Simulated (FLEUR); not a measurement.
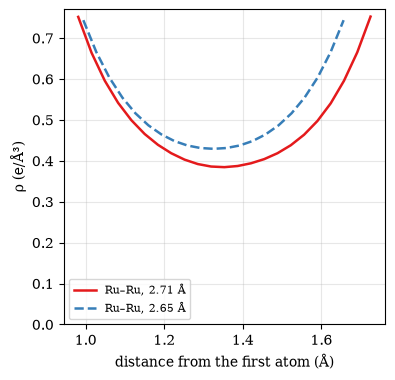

*Ru. Total electron density along straight lines between neighbouring atoms. The curves leave out the atomic cores.*

Space group P6₃/mmc.

These are results of Kohn-Sham DFT of a periodic cell, revPBE, all-electron in FLEUR, not measurements.

The calculation treats all electrons.

What can be read from the curves?

Answer. Ru–Ru (2.71 Å): ρ is about 0.38 e/Å³ halfway.
Ru–Ru (2.65 Å): ρ at the midpoint is about 0.43 e/Å³.

The revPBE band structure behind this (2 atoms in its input) needed 28 s on one thread of Arm Neoverse V1. Launch command: `inpgen -f crystal.txt -profile fastHighL; fleur_MPI; fleur_MPI (bands)`. The host was shared with other jobs.
